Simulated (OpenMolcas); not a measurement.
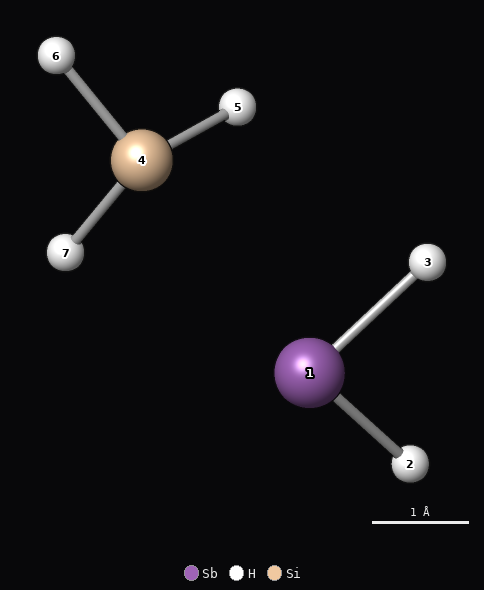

*The structure (ball-and-stick view, seen at a tilt; atoms are numbered from 1 in the order of the input). Sticks mark near contacts.*

## Property calculation of SiSbH5 (part 1 of 2)

The run: property calculation of SiSbH5 (SbH2(SiH3)). Method and program: B98/LANL2DZ, UKS, PCM solvent methanol (OpenMolcas 26.06).

A bond length was changed on purpose from its optimised value.

The input:
```
&GATEWAY
  COORD
  7
  angstrom
  Sb       1.647397       2.981176       2.487643
  H        3.020877       2.930556       1.500393
  H        0.989167       4.129386       1.433623
  Si      -0.451710      -0.784440      -0.176280
  H       -0.495060      -0.611890      -1.626310
  H       -1.828920      -0.967870       0.281020
  H        0.266890      -2.028520       0.095770
  BASIS=LANL2DZ
  GROUP=NoSym
  RF-INPUT
  PCM-Model
  Solvent=methanol
  End of RF-Input

&SEWARD
  MEDIUM

&SCF
  UHF
  KSDFT=HYB_GGA_XC_SB98_2C
  SCRAMBLE=0.2
  PRORBITALS=1 1
```

Run as:
```bash
export MOLCAS_MEM=1860
pymolcas calc.inp > calc.log
```

Log:
```
--- Start Module: gateway ---

                                              &GATEWAY

                       available to each process: 1.9 GB of memory, 1 thread

++    Symmetry information:
      ---------------------

                    Character Table for C1

                             E
                    a        1  x, y, xy, Rz, z, xz, Ry, yz, Rx, I
--

++    Basis set information:
      ----------------------

      Basis set label: SB.LANL2DZ....ECP.....

      Electronic valence basis set:
      ------------------
      Associated Effective Charge   5.000000 au
      Associated Actual Charge     51.000000 au
      Nuclear Model: Point charge

      Shell  nPrim  nBasis  Cartesian Spherical Contaminant
         s       3       2        X
         p       3       2        X

      Pseudo Potential specification:
      =======================================

      Number of Core Electrons:  46

      Potential  nTerms
           H       6
         s-H       5
         p-H       5
         d-H       5

      Effective Core Potential specification:
      =======================================

      Basis set label: H.LANL2DZ.........

      Electronic valence basis set:
      ------------------
      Associated Effective Charge   1.000000 au
      Associated Actual Charge      1.000000 au
      Nuclear Model: Point charge

      Shell  nPrim  nBasis  Cartesian Spherical Contaminant
         s       4       2        X

      Basis set label: SI.LANL2DZ....ECP.....

      Electronic valence basis set:
      ------------------
      Associated Effective Charge   4.000000 au
      Associated Actual Charge     14.000000 au
      Nuclear Model: Point charge

      Shell  nPrim  nBasis  Cartesian Spherical Contaminant
         s       3       2        X
         p       3       2        X

      Pseudo Potential specification:
      =======================================

      Number of Core Electrons:  10

      Potential  nTerms
           H       5
         s-H       5
         p-H       6

      Effective Core Potential specification:
      =======================================

      Basis set label: H.LANL2DZ.........

      Electronic valence basis set:
      ------------------
      Associated Effective Charge   1.000000 au
      Associated Actual Charge      1.000000 au
      Nuclear Model: Point charge

      Shell  nPrim  nBasis  Cartesian Spherical Contaminant
         s       4       2        X
--

++    Molecular structure info:
      -------------------------

                    ************************************************
                    **** Cartesian Coordinates / bohr, angstrom ****
                    ************************************************

     Center  Label                x              y              z                     x              y              z
        1      SB1              3.113129       5.633606       4.700964              1.647397       2.981176       2.487643
        2      H2               5.708630       5.537948       2.835332              3.020877       2.930556       1.500393
        3      H3               1.869255       7.803409       2.709155              0.989167       4.129386       1.433623
        4      SI4             -0.853608      -1.482377      -0.333121             -0.451710      -0.784440      -0.176280
        5      H5              -0.935528      -1.156305      -3.073280             -0.495060      -0.611890      -1.626310
        6      H6              -3.456158      -1.829009       0.531051             -1.828920      -0.967870       0.281020
        7      H7               0.504349      -3.833347       0.180979              0.266890      -2.028520       0.095770

                    ***************************************
                    *    InterNuclear Distances / bohr    *
                    ***************************************

               1 SB1           2 H2            3 H3            4 SI4           5 H5            6 H6
    1 SB1      0.000000
    2 H2       3.197868        0.000000
    3 H3       3.197275        4.459712        0.000000
    4 SI4      9.576755       10.118648       10.143729        0.000000
    5 H5      11.087533       11.129670       11.026324        2.760708        0.000000
    6 H6      10.781203       11.982283       11.219966        2.764093        4.449417        0.000000
    7 H7      10.810144       11.043157       11.986189        2.763224        4.453090        4.452588

               7 H7
    7 H7       0.000000

                    *******************************************
                    *    InterNuclear Distances / angstrom    *
                    *******************************************

               1 SB1           2 H2            3 H3            4 SI4           5 H5            6 H6
    1 SB1      0.000000
    2 H2       1.692239        0.000000
    3 H3       1.691925        2.359978        0.000000
    4 SI4      5.067800        5.354558        5.367830        0.000000
    5 H5       5.867270        5.889568        5.834879        1.460904        0.000000
    6 H6       5.705167        6.340751        5.937350        1.462695        2.354530        0.000000
    7 H7       5.720482        5.843787        6.342818        1.462235        2.356474        2.356208

               7 H7
    7 H7       0.000000

                    **************************************
                    *    Valence Bond Angles / degree    *
                    **************************************
                          Atom centers                 Phi
                      5 H5       4 SI4      6 H6       107.29
                      5 H5       4 SI4      7 H7       107.44
                      6 H6       4 SI4      7 H7       107.33
--

            Nuclear Potential Energy             13.15151665 au

--- Stop Module: gateway /rc=_RC_ALL_IS_WELL_ ---

--- Start Module: seward ---

                                              &SEWARD

                       available to each process: 1.9 GB of memory, 1 thread

               SEWARD will generate:
                  Multipole Moment integrals up to order  2
                  Kinetic Energy integrals
                  Nuclear Attraction integrals (point charge)
                  One-Electron Hamiltonian integrals modified with ECP contributions
                  Velocity integrals
                  Reaction Field integrals (PCM)
                  Pseudo Potential integrals
                  Orbital angular momentum around (  2.3144   4.1985   3.6529 )
                  Velocity quadrupole around (  2.3144   4.1985   3.6529 )
                  Cholesky decomposed two-electron repulsion integrals
                   - CD Threshold:   1.00E-06

                   Integrals are discarded if absolute value <: 1.00E-40
                   Integral cutoff threshold is set to       <: 1.00E-40

            Nuclear Potential Energy             13.15151665 au

      Basis set specifications :
      Symmetry species         a
      Basis functions           26

--- Stop Module: seward /rc=_RC_ALL_IS_WELL_ ---

--- Start Module: scf ---

                                                &SCF

                       available to each process: 1.9 GB of memory, 1 thread

++    Input section:
      --------------

      Header of the integral files:

      Cartesian coordinates in angstrom:
      -----------------------------------------------------
      No.  Label        X            Y            Z
      -----------------------------------------------------
       1   SB1        1.64739700   2.98117600   2.48764300
       2   H2         3.02087700   2.93055600   1.50039300
       3   H3         0.98916700   4.12938600   1.43362300
       4   SI4       -0.45171000  -0.78444000  -0.17628000
       5   H5        -0.49506000  -0.61189000  -1.62631000
       6   H6        -1.82892000  -0.96787000   0.28102000
       7   H7         0.26689000  -2.02852000   0.09577000
      -----------------------------------------------------
      Nuclear repulsion energy =   13.15151665
--

++    Orbital specifications:
      -----------------------

      Symmetry species               1
                                     a
      Frozen orbitals                0
      Occupied orbitals alpha        7
      Occupied orbitals beta         7
      Secondary orbitals alpha      19
      Secondary orbitals beta       19
      Deleted orbitals               0
      Total number of orbitals      26
      Number of basis functions     26
--

      Molecular charge                           0.000

      Polarizable Continuum Model (PCM) activated
      Solvent: methanol
      Version: Dielectric
      Average area for surface element on the cavity boundary: 0.4000 angstrom^2
      Minimum radius for added spheres: 0.2000 angstrom
      Calculation type: equilibrium

      Numerical integration parameters
      --------------------------------
      Radial quadrature type:                         MHL
      Size of radial grid:                            75
      Lebedev angular grid:                           29
      Angular grid pruned with the crowding factor:  3.00E+00
                                 and fading factor:  6.00E+00
      Screening threshold for integral computation:   1.00E-11
      Radial quadrature accuracy:                     1.00E-25
      Maximum batch size:                             128
      AO values are stored on disk
      The same grid will be used for all iterations.

      DFT functional specifications
      -----------------------------
      Using Libxc version: 6.2.2
      Please cite the following reference:
      S. Lehtola, C. Steigemann, M. J.T. Oliveira, and M. A.L. Marques.,  SoftwareX 7, 1–5 (2018) doi:10.1016/j.softx.2017.11.002

      * SB98 (2c)

++    Optimization specifications:
      ----------------------------

      SCF Algorithm: LK-Cholesky USCF
      LK screening threshold:                     4.50E-02
      Local-Exchange (LK) algorithm.
       - the density matrix is decomposed
      The actual AO density is used
      Number of density matrices in core                 5
      Maximum number of NDDO SCF iterations            400
      Maximum number of HF SCF iterations              400
      Threshold for SCF energy change             1.00E-09
      Threshold for density matrix                1.00E-04
      Threshold for Fock matrix                   1.50E-04
      Threshold for linear dependence             1.00E-09
      Threshold at which DIIS is turned on        1.50E-01
      Maximum depth in the DIIS procedure                5
      Maximum depth in the BFGS Hessian update          30
      Threshold at which QNR/C2DIIS is turned on  7.50E-02
      Threshold for Norm(delta) (QNR/C2DIIS)      1.00E-03
      All orbitals punched on: UHFORB
--

      Input vectors read from INPORB
      Orbital file label: *Guess orbitals
      Start orbitals are scrambled in order to introduce symmetry breaking

++ Convergence information
                               UHF [...]      iterations: Energy and convergence statistics
```

The OpenMolcas run behind this (7 atoms in its input) took 5.1 s (wall time) on one thread of Arm Neoverse V2. The host was shared with other jobs, which can slow a run.
